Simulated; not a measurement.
# CdTe: electron bands

CdTe, hexagonal, space group P6₃mc (No. 186), with a = 4.524 Å and c = 7.427 Å. The plot shows bands computed with r²SCAN (a plane-wave cutoff of 500 eV and 9 × 9 × 6 k-points). Dots are the computed points. Zero is the top of the valence band.

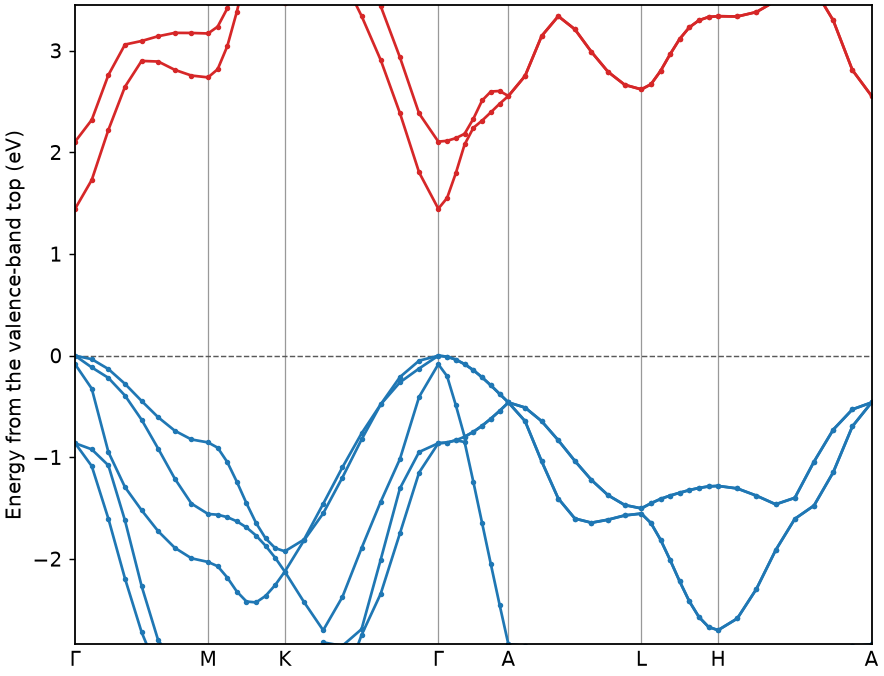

## Read from the plot

1. Where on the path does the valence band peak?
2. Where is the bottom of the conduction band?
3. Is the gap on this path direct, and how large is it?

## Answers

1. At Γ.
2. At Γ.
3. Direct, 1.45 eV.

No spin–orbit coupling is included, which for Te changes the bands noticeably.

Wall times of the underlying runs (r2SCAN, CdTe, 4 atoms, k-mesh 9×9×6, cutoff 500 eV), all on 2 threads of Arm Neoverse N1, shared host:

| run | dense mesh | wall time |
| --- | --- | --- |
| SCF | – | 57 s |
| SCF, dense-mesh levels and bands, from a saved state | 18×18×8 | 3.5 min |
